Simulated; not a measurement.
# Single-point calculation of HgO

System: HgO (Immm, 2 atoms in the cell).
Method: DFT PBE, spin-orbit coupling, plane waves, PAW.

The structure derives from an entry of the Crystallography Open Database. It belongs to a series of runs on one base structure; here: volume × 0.96, atoms carried along. Figures and captions count atoms from 1; the log counts them from 0 in places.

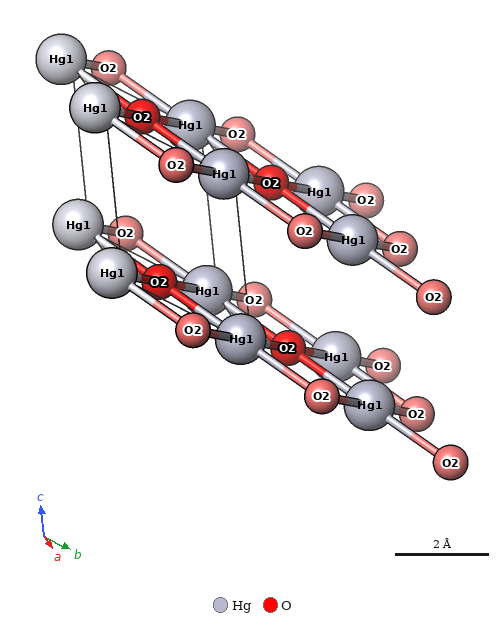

Figure 1. The structure as given in the input (ball-and-stick view of the reduced cell, repeated 1 × 2 × 1, seen at an oblique angle; neighbours outside the cell are drawn fainter; atoms are numbered from 1 in the order of the input).

### The input
```yaml
crystal:
  lattice:
    - [-1.6681287914, 2.7709654166, 1.6748394648]
    - [1.6681287914, -2.7709654166, 1.6748394648]
    - [1.6681287914, 2.7709654166, -1.6748394648]
  atoms:
    - { symbol: Hg, position: [0.085, 0.085, 0.0] }
    - { symbol: O, position: [0.585, 0.085, 0.5] }
basis:
  ecutwfc: 420
  ecutrho_ratio: 4
kpoints:
  mp_grid: { grid: [8, 8, 8] }
hamiltonian:
  xc: pbe
scf:
  occupations: { method: gaussian, width: 0.05 }
output:
  forces: true
  stress: true
  eigenvalues: true
  populations: true
  topological_invariants: true
magnetization:
  noncollinear: true
  spin_orbit: true
```

Machine: 4 threads of AMD EPYC (Zen 5), 176 GiB of memory available, shared host.

Launch command:
```bash
dft run input.yaml --threads 4 --pin off --max-ram 9216MiB --backend cpu --events-out ev --progress --plain --runs-dir out
```

### What the program printed
```
band count auto-derived: 40 (N_el = 26.0; filled up to band 26; 34 without output.topological_invariants, output.pair_interaction, output.eigenstates.de_dk, output.active_space.bands or, under a hybrid functional, output.transmission)
Engine: dft, x86_64-unknown-linux-gnu
Pseudopotentials: kind: paw_fr
Pseudopotential: Hg, paw_fr, valence charge 20, recommended cutoff 420 eV (normal), Hg.paw#standard-fr
Pseudopotential: O, paw_fr, valence charge 6, recommended cutoff 420 eV (normal), O.paw#standard-fr
Functional definition: PBE
  parameter kappa = 0.804
  parameter beta = 0.06672455060314922
  exchange = pbe_x(kappa = kappa, mu = beta*pi^2/3)
  correlation = pbe_c(beta = beta)
non-collinear run that drives no moment, with spin-orbit: no starting moment large enough to seed its density (crystal.atoms[].spin), no starting occupations that ask for one, no magnetisation constraint and no magnetic field, so the semilocal B_xc is pinned to zero
Crystal: 2 atoms, lattice volume = 30.967 Å³
Basis set: ecut = 420 eV, 597 PW (Γ), exchange–correlation on 50×50×50 points (8 copies of the dense FFT grid, shifted against one another)
Bands: 40, of which v1, the nominal top of the filled ones, is band 26 counted from 1 (25 counted from 0)
Symmetry: 8 space group operations + 8 with time reversal
Magnetic group: BNS 71.534 (UNI 632), of the structure as read, at distance tolerance 3.1e-5 Å
k-points: 95 of 512
Projection manifold: j_resolved (fully-relativistic pseudo-atomic orbitals)
Non-local potential: Hg, projectors of the file, l = 0: 3, l = 1: 4, l = 2: 4, l = 3: 2
Non-local potential: O, projectors of the file, l = 0: 2, l = 1: 4, l = 2: 2
PAW form: soft (Blöchl's): semilocal exchange-correlation on the pseudo side does not see the compensation charge
PAW one-centre angular grid: Hg, 590 points (default); XC on 64 Gauss nodes
PAW one-centre angular grid: O, 110 points (default); XC on 64 Gauss nodes
Initial density: superposition of atomic densities (chi_scale 0.1, normalization cell, long waves kept (reshape's long-wave potential 0.00 eV rms))
Initial wavefunctions: pseudopotential atomic-orbital guess
Functional: x = pbe(κ = 0.804, μ = 0.2195149727645171), c = pbe(β = 0.06672455060314922)
SCF iter   1: F=—  HF=-14419.499745 eV  |F-HF|=—  |Δ(HF+E_count)|=         —  Δρ=7.47e-2  dr2=1.17e0  dr2_m=0.00e0 (ungated)  ethr=3.10e-3  |M|=0.00e0 ∫|m|=0.00e0 μB  |m|>n=0.0e0 m-floor=0.0e0 τ_xc=0.0e0  β_m=0.30  ⟨swp⟩=6.3  Hψ=8264  notcnv=0  defer=296
preconditioner: auto → Kerker (q_TF=auto, 2.650 Å⁻¹)  [metal: Δε(μ)=0.038 eV  Ē_g=18.034 eV  σ=0.050 eV  W_gap=0.38  n_scr=10 (ndim 8)  ℏωp=28.3 eV  f_vac=0.000  D(μ)=0.51/eV (n_scr^D=0)]
spin=Noncollinear: Kerker preconditioning applied to the charge; magnetization (m_x, m_y, m_z) channels mix plain (no charge-response kernel on spin).
SCF iter   2: F=—  HF=-14419.267128 eV  |F-HF|=—  |Δ(HF+E_count)|=   2.33e-1  Δρ=4.09e-2  dr2=2.83e-1  dr2_m=0.00e0 (ungated)  ethr=3.10e-3  |M|=0.00e0 ∫|m|=0.00e0 μB  |m|>n=0.0e0 m-floor=0.0e0 τ_xc=0.0e0  β_m=0.45  ⟨swp⟩=2.0  Hψ=2611  notcnv=0  defer=644
SCF iter   3: F=—  HF=-14419.219695 eV  |F-HF|=—  |Δ(HF+E_count)|=   4.74e-2  Δρ=1.43e-2  dr2=2.69e-2  dr2_m=0.00e0 (ungated)  ethr=1.09e-3  |M|=0.00e0 ∫|m|=0.00e0 μB  |m|>n=0.0e0 m-floor=0.0e0 τ_xc=0.0e0  β_m=0.65  ⟨swp⟩=2.1  Hψ=2667  notcnv=0  defer=660
SCF iter   4: F=—  HF=-14419.226115 eV  |F-HF|=—  |Δ(HF+E_count)|=   6.42e-3  Δρ=3.33e-3  dr2=2.47e-3  dr2_m=0.00e0 (ungated)  ethr=1.03e-4  |M|=0.00e0 ∫|m|=0.00e0 μB  |m|>n=0.0e0 m-floor=0.0e0 τ_xc=0.0e0  β_m=0.76  ⟨swp⟩=1.9  Hψ=2372  notcnv=0  defer=662
SCF iter   5: F=—  HF=-14419.226488 eV  |F-HF|=—  |Δ(HF+E_count)|=   3.72e-4  Δρ=9.36e-4  dr2=2.46e-4  dr2_m=0.00e0 (ungated)  ethr=9.49e-6  |M|=0.00e0 ∫|m|=0.00e0 μB  |m|>n=0.0e0 m-floor=0.0e0 τ_xc=0.0e0  β_m=0.88  ⟨swp⟩=1.0  Hψ=1568  notcnv=0  defer=662
SCF iter   6: F=—  HF=-14419.226682 eV  |F-HF|=—  |Δ(HF+E_count)|=   1.95e-4  Δρ=1.95e-4  dr2=1.27e-5  dr2_m=0.00e0 (ungated)  ethr=9.48e-7  |M|=0.00e0 ∫|m|=0.00e0 μB  |m|>n=0.0e0 m-floor=0.0e0 τ_xc=0.0e0  β_m=0.94  ⟨swp⟩=2.3  Hψ=2298  notcnv=0  defer=662
SCF iter   7: F=—  HF=-14419.226692 eV  |F-HF|=—  |Δ(HF+E_count)|=   9.65e-6  Δρ=5.95e-5  dr2=7.14e-7  dr2_m=0.00e0 (ungated)  ethr=4.87e-8  |M|=0.00e0 ∫|m|=0.00e0 μB  |m|>n=0.0e0 m-floor=0.0e0 τ_xc=0.0e0  β_m=0.97  ⟨swp⟩=2.0  Hψ=2296  notcnv=0  defer=662
SCF iter   8: F=-14419.226693 eV  HF=-14419.226693 eV  |F-HF|=1.61e-8  |Δ(HF+E_count)|=   1.12e-6  Δρ=8.91e-6  dr2=2.58e-8  dr2_m=0.00e0 (ungated)  ethr=3.85e-10  |M|=0.00e0 ∫|m|=0.00e0 μB  |m|>n=0.0e0 m-floor=0.0e0 τ_xc=0.0e0  ⟨swp⟩=10.7  Hψ=9705  notcnv=0
Converged-ψ floor refinement (derivative, response, wavefunction or occupation consumer): ⟨swp⟩=6.4  Hψ=15260  notcnv=0
SCF 1 converged in 8 iterations: F = -14419.226693 eV  dr2 = 2.58e-8
  greatest PAW one-centre occupation: 1.000 electrons in one spin orbital (limit 2), on the Hg atom at site 0 (counted from 0), in its partial waves of l = 0
```

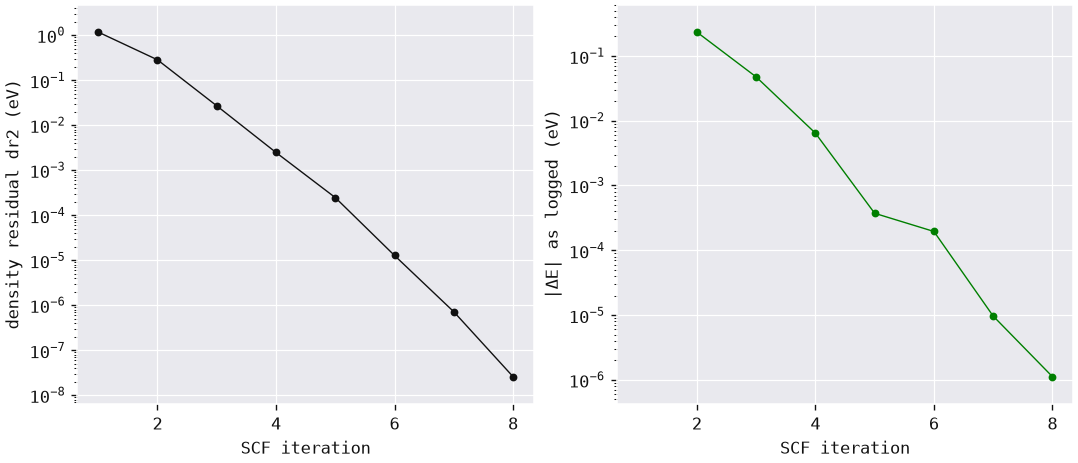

Figure 2. Convergence of the self-consistent field: density residual dr2 and size of the energy change against the SCF iteration. The residual falls at every step.

```
NSCF: frozen V_eff on 256 k-points
SCF converged after 8 iterations
Magnetization: |M| = 0.0000 μB,  M = (+0.0000, +0.0000, +0.0000) μB
Absolute magnetization: 0.0000 μB (∫|m|)
  site 0: m = (+0.0000, +0.0000, +0.0000) μB, |m| = 0.0000 μB  (R = 0.98 Å)
  site 1: m = (+0.0000, +0.0000, +0.0000) μB, |m| = 0.0000 μB  (R = 0.98 Å)
Free energy (F): -14419.226693 eV
Harris-Foulkes:  -14419.226693 eV  (|F-HF|=1.61e-8)
Internal energy: -14419.226339 eV  (E = F + TS)
E sigma→0 (E₀):  -14419.226516 eV
Entropy (-TS):   -0.000354 eV (-0.177 meV/atom)
Fermi energy:    12.159570 eV
--- Per-component energies (eV) ---
  E_band       = -401.397589
  E_kinetic    = 774.228618
  E_local      = -2799.855382  (includes V_loc(G=0)·N_el)
  E_nonlocal   = 108.066410
  E_hartree    = 1169.154974
  E_xc         = -292.420220
  E_vxc        = -354.113559  (∫ρ·V_xc dr)
  E_paw        = -10131.644899  (= ΣΔE_a)
  E_vpaw       = -468.029783  (= ΣTr[D̂ρ^β])
  E_aug_tail   = 0.003219  (compensation charges beyond the density's cutoff)
  E_ewald      = -3246.759059
  E_smearing   = -0.000354  (= −TS)
  E_closure    = 0.000000  (closes the sum)
  Σ components = -14419.226693   (vs F -14419.226693, Δ=0.00e0)
--- Forces (eV/Å), atoms counted from 1 ---
  atom   1  Hg     0.00000000    -0.00000000     0.00000000
  atom   2  O      0.00000000    -0.00000000     0.00000000
  max |Σ_I F_I| component: 6.46e-27 eV/Å
--- Stress (GPa, compression-positive) ---
       -0.303210      -0.000000      -0.000000
       -0.000000      -2.589954      -0.000000
       -0.000000      -0.000000      -0.518865
  P = ⅓ Tr σ = -1.1373 GPa (-11.373 kbar)
--- Band table (eV; the first three rows and the last of 95) ---
  k-point 0: bands = ["-101.3211", "-101.3211", "-63.4242", "-63.4242", "-45.1905", "-45.1905", "-45.1850", "-45.1850", "-5.6661", "-5.6661", "5.1355", "5.1355", "5.2955", "5.2955", "6.8817", "6.8817", "7.0636", "7.0636", "7.2555", "7.2555", "9.4488", "9.4488", "9.6517", "9.6517", "9.7870", "9.7870", "10.3430", "10.3430", "24.2441", "24.2441", "25.3550", "25.3550", "28.2199", "28.2199", "28.4582", "28.4582", "28.5880", "28.5880", "28.9804", "28.9804"]
  k-point 1: bands = ["-101.3211", "-101.3211", "-63.4245", "-63.4245", "-45.1916", "-45.1916", "-45.1862", "-45.1862", "-5.5797", "-5.5797", "5.0909", "5.0909", "5.2689", "5.2689", "6.7530", "6.7530", "6.9608", "6.9608", "7.1123", "7.1123", "8.3297", "8.3297", "10.1702", "10.1702", "10.4344", "10.4344", "11.2772", "11.2772", "22.7017", "22.7017", "24.9417", "24.9417", "26.3982", "26.3982", "27.4959", "27.4959", "29.4506", "29.4506", "29.5849", "29.5849"]
  k-point 2: bands = ["-101.3210", "-101.3210", "-63.4251", "-63.4251", "-45.1953", "-45.1953", "-45.1880", "-45.1880", "-5.3625", "-5.3625", "4.8759", "4.8759", "5.1363", "5.1363", "6.1755", "6.1755", "6.8068", "6.8068", "7.0550", "7.0550", "7.9957", "7.9957", "10.8185", "10.8185", "11.0920", "11.0920", "12.8864", "12.8864", "20.0146", "20.0146", "23.2331", "23.2331", "25.5670", "25.5670", "26.3220", "26.3220", "30.1889", "30.1889", "30.5861", "30.5861"]
  k-point 94: bands = ["-101.3210", "-101.3210", "-63.4254", "-63.4254", "-45.1984", "-45.1984", "-45.1881", "-45.1881", "-5.3273", "-5.3273", "5.0366", "5.0366", "5.8068", "5.8068", "6.9823", "6.9823", "7.6852", "7.6852", "7.7212", "7.7212", "7.8019", "7.8019", "9.2178", "9.2178", "9.3920", "9.3920", "12.3539", "12.3539", "17.7417", "17.7417", "23.5543", "23.5543", "24.5726", "24.5726", "24.7007", "24.7007", "32.1913", "32.1913", "35.3786", "35.3786"]
--- Löwdin populations: 2 sites ---
  site symbol       q [e]
     0     Hg     18.8189
     1      O      7.0096
  spilling = 0.006599 (of n_electrons = 26.000000)
--- Topological invariants of the lowest 26 bands, as many as the electrons (of this functional, at the state reached) ---
  no Z2 indices: the filled and the empty bands are not found separated everywhere
  by the parities at the time-reversal-invariant momenta: Z2 = 1;(000), z4 = 3, if the filled and the empty bands are apart between them
  bands 26 and 27 are not found separated in these cells of the mesh, within one of each symmetry-equivalent set of those that the search began with, neighbours on one line: 4
    smallest gap kept 0.0024 eV, known to 2.9e-3 eV, at k = (0.0413, 1.0000, 0.9587) in reciprocal vectors, cells: 4
  unless the bands touch there, this mesh does not resolve the cell: use a denser kpoints.mp_grid, a higher basis.ecutwfc or a larger scf.n_extra_bands
  smallest direct gap kept (no minimum is searched for): 0.0024 eV, known to 2.9e-3 eV, at k = (0.0413, 1.0000, 0.9587) in reciprocal vectors
  plane       ν
  k1 = 0      –   in a cell that reaches it, or an image of one, bands 26 and 27 are not found separated: smallest gap kept 0.0024 eV, known to 2.9e-3 eV, at k = (0.0413, 1.0000, 0.9587) in reciprocal vectors
  k1 = 1/2    0
  k2 = 0      –   in a cell that reaches it, or an image of one, bands 26 and 27 are not found separated: smallest gap kept 0.0024 eV, known to 2.9e-3 eV, at k = (0.0413, 1.0000, 0.9587) in reciprocal vectors
  k2 = 1/2    0
  k3 = 0      –   in a cell that reaches it, or an image of one, bands 26 and 27 are not found separated: smallest gap kept 0.0024 eV, known to 2.9e-3 eV, at k = (0.0413, 1.0000, 0.9587) in reciprocal vectors
  k3 = 1/2    0
```

### File populations.tsv
```
# site	symbol	l	j	q
# orbitals = lowdin
# n_electrons = 26.000000
# spilling = 0.006599
0	Hg	0_5S	0.5	1.996933
0	Hg	0_6S	0.5	0.888067
0	Hg	1_5P	0.5	1.999761
0	Hg	1_5P	1.5	3.999257
0	Hg	2_5D	1.5	3.983064
0	Hg	2_5D	2.5	5.951776
1	O	0_2S	0.5	1.956098
1	O	1_2P	0.5	1.685358
1	O	1_2P	1.5	3.368105
```

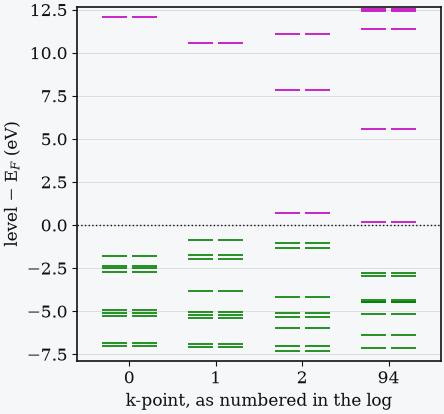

Figure 3. Kohn–Sham levels near the Fermi level (dotted) at the few k-points that the log prints; levels within 0.02 eV of each other stand side by side. The system is metallic on the full mesh.

### Summary

| quantity | value |
| --- | --- |
| outcome | converged |
| space group (tolerance 0.01 Å) | Immm (71) |
| electrons treated | 26 |
| free energy | −14419.2267 eV |
| Fermi energy | 12.160 eV |
| gap on the k-point mesh | none (metallic) |
| net moment of the cell | 0.00 μB |
| integrated absolute moment | 0.00 μB |
| pressure | −1.14 GPa |
| largest force (length of the vector) | under 0.001 eV/Å |
| wall time | 66 s (CPU time 4.3 min) |
| peak memory | 0.79 GiB |
